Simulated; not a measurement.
# Bands of CsSnI₃ along high-symmetry lines

CsSnI₃ (space group Pm3̄m, No. 221), a = 6.206 Å. The plot shows bands taken from a PBE calculation by the program (a plane-wave cutoff of 420 eV and 4 × 4 × 4 k-points). Zero is the top of the valence band.

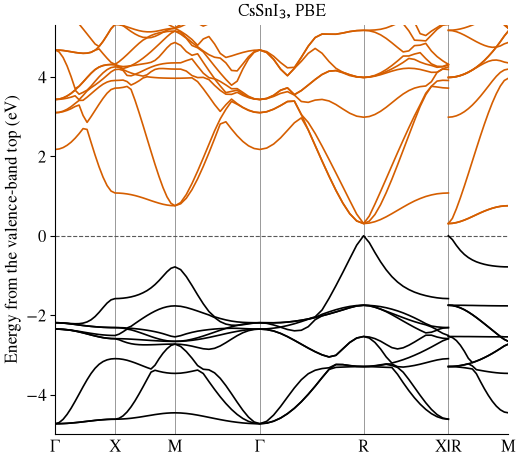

Both band edges lie at R on this path. The smallest gap on the path, 0.31 eV, is a vertical one to within 0.01 eV. The top valence bands (9 of them) reach down to −4.7 eV. Spin–orbit coupling is left out; with I and Sn in the crystal it would split and shift some of these bands, gaps included.

```
point  highest filled (eV)  lowest empty (eV)  difference (eV)
    Γ                −2.19               2.17             4.36
    X                −1.58               1.08             2.66
    M                −0.78               0.76             1.54
    R                 0.00               0.31             0.31
```

Run time: 43 s on 2 threads of Arm Neoverse V1, shared host (SCF, bands and DOS, PBE, CsSnI3, 5 atoms, k-mesh 4×4×4, cutoff 420 eV, dense mesh 8×8×8).
